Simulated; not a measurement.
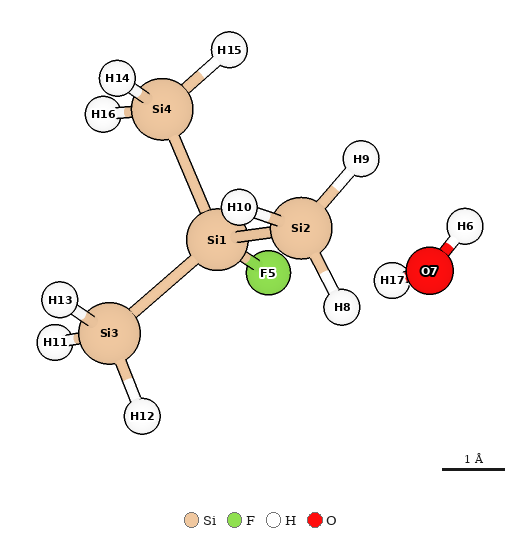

Figure 1. The structure as given in the input (ball-and-stick view, seen at a tilt; atoms are numbered from 1 in the order of the input). Bond lengths as drawn: F–Si 1.64 Å, H–O 0.96 Å, H–Si 1.48 to 1.50 Å and Si–Si 2.34 to 2.35 Å.

# Run report: Si$_{4}$H$_{11}$OF, single-point calculation

Si$_{4}$H$_{11}$OF, computed with RKS PBE0-D4/def2-TZVPP.

The geometry is the reactant side of a reaction. The reaction was set up to form Si1–O7 and Si2–H6 and to break Si1–Si2 and H6–O7 (atoms counted from 1 in the order of the input); sticks are drawn by distance alone. The geometry comes from this level: PBE0-D4/def2-TZVP.

Input file
```yaml
crystal:
  periodic: [false, false, false]
  atoms:
    - {symbol: Si, position_ang: [-0.244032, 0.336620, -0.193691]}
    - {symbol: Si, position_ang: [1.275248, -1.368711, 0.330883]}
    - {symbol: Si, position_ang: [-0.545829, 0.426250, -2.517350]}
    - {symbol: Si, position_ang: [-2.295671, -0.102785, 0.853964]}
    - {symbol: F, position_ang: [0.265604, 1.808781, 0.304402]}
    - {symbol: H, position_ang: [2.481891, 0.998949, 2.700321]}
    - {symbol: O, position_ang: [2.559806, 0.982135, 1.743996]}
    - {symbol: H, position_ang: [2.623254, -1.144563, -0.242016]}
    - {symbol: H, position_ang: [1.331402, -1.677784, 1.780852]}
    - {symbol: H, position_ang: [0.667703, -2.550067, -0.356363]}
    - {symbol: H, position_ang: [-1.504009, 1.501969, -2.888536]}
    - {symbol: H, position_ang: [0.744034, 0.661847, -3.219373]}
    - {symbol: H, position_ang: [-1.100784, -0.885349, -2.949591]}
    - {symbol: H, position_ang: [-2.745242, -1.455092, 0.425032]}
    - {symbol: H, position_ang: [-2.144885, -0.092230, 2.334399]}
    - {symbol: H, position_ang: [-3.329741, 0.894855, 0.468501]}
    - {symbol: H, position_ang: [1.961151, 1.665374, 1.424571]}
basis:
  gaussian: {orbitals: def2-TZVPP}
hamiltonian: {xc: pbe0, dispersion: d4}
output: {orbitals: {seedname: orbitals}}
```

Machine: 4 CPU threads and a GPU, shared host.

Run as:
```bash
dft run in.yaml --threads 4 --pin off --events-out ev --progress --plain --max-ram 41984MiB --backend cuda --devices 0, --max-vram 37GiB
```

The program's output
```
Functional definition: PBE0
  name "PBE0"
  cite "Adamo & Barone, J. Chem. Phys. 110, 6158 (1999) doi:10.1063/1.478522"
  cite "Perdew, Burke & Ernzerhof, Phys. Rev. Lett. 77, 3865 (1996) doi:10.1103/PhysRevLett.77.3865"
  parent pbe
  parameter a = 0.25
  parameter kappa = 0.804
  parameter beta = 0.06672455060314922
  exchange = (1 - a)*pbe_x(kappa = kappa, mu = beta*pi^2/3) + a*exact_x
  correlation = pbe_c(beta = beta)
2120 factors; their error is unknown
mean field evaluation 1: about -36434.8138 eV, gradient 5.7e1 eV
mean field evaluation 2: about -36428.3772 eV, gradient 8.5e1 eV
mean field evaluation 4: about -36440.0211 eV, gradient 2.0e0 eV
mean field evaluation 8: about -36440.0292 eV, gradient 4.5e-2 eV
mean field evaluation 16: about -36440.1072 eV, gradient 2.0e-5 eV
mean field -36440.10716740 eV, -1339.1492384102 hartree, gradient 2.0e-5 eV, S^2 0.000000; 0 other end points of the search recorded, 0 dependent functions left out
reference -36440.10721422 eV, -1339.1492401309 hartree; 42, 42 occupied and 342, 342 virtual orbitals, 2120 factors
Total energy: -36440.50159435 eV, -1339.1637333331 hartree
```

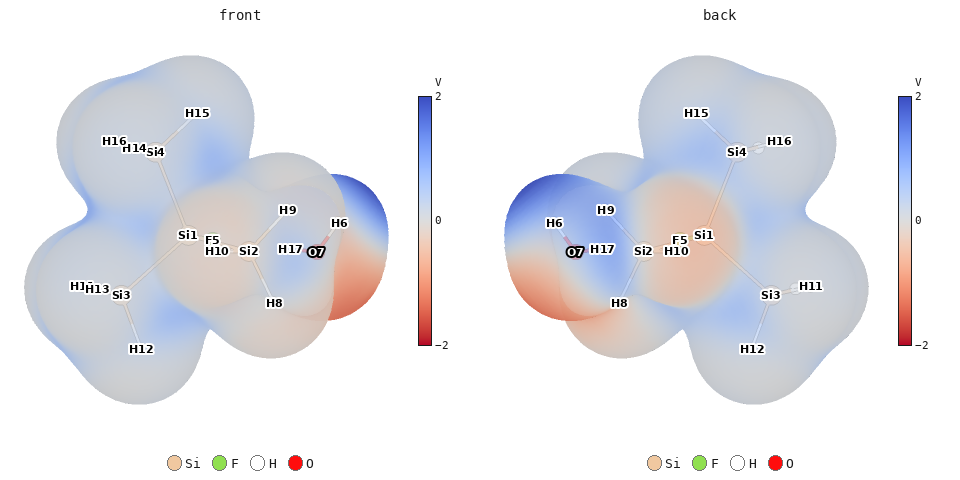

Figure 2. The electrostatic potential painted on the density surface at 0.001 e/bohr³, seen face on and from behind; the colour scale runs from red (negative) to blue (positive).

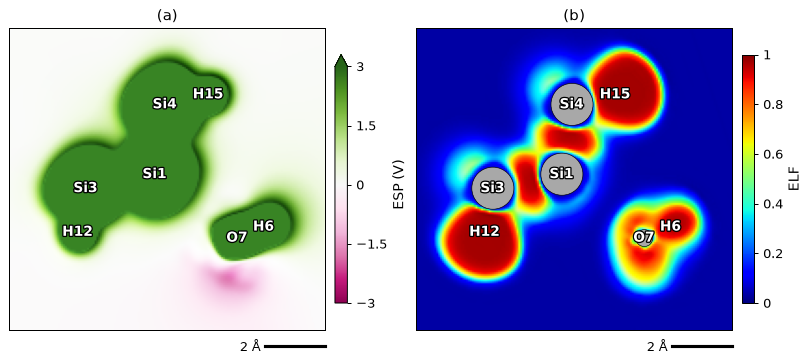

Figure 3. (a) electrostatic potential; (b) electron localisation function on the plane of atoms Si1, Si4 and H15. Grey discs, where drawn, cover atomic cores. O–H (0.96 Å): the ELF climbs to about 1 towards the hydrogen, as it does in any bond to H; a covalent bond by its length. Si–H (1.49 Å): the ELF climbs to about 1 towards the hydrogen.

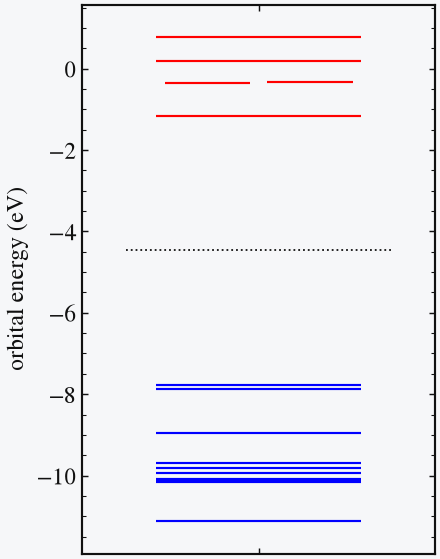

Figure 4. Orbital energies near the frontier; the dotted line parts filled from empty levels, and levels within 0.02 eV of each other stand side by side. Highest filled −7.78 eV, lowest empty −1.16 eV, 6.62 eV apart.

Summary

```json
{"quantity": "outcome", "value": "converged"}
{"quantity": "total energy", "value": "−36440.5016 eV"}
{"quantity": "mean-field energy", "value": "−36440.1072 eV"}
{"quantity": "dispersion energy", "value": "−0.3944 eV"}
{"quantity": "SCF solution under orbital rotations", "value": "stable"}
{"quantity": "HOMO", "value": "−7.78 eV"}
{"quantity": "LUMO", "value": "−1.16 eV"}
{"quantity": "wall time", "value": "1.8 s (CPU time 2.6 s)"}
{"quantity": "peak memory", "value": "0.88 GiB"}
```

Hardware: one NVIDIA H100 GPU, with 4 threads of AMD EPYC 7R13. The machine and GPU were shared, and the program was a development build.
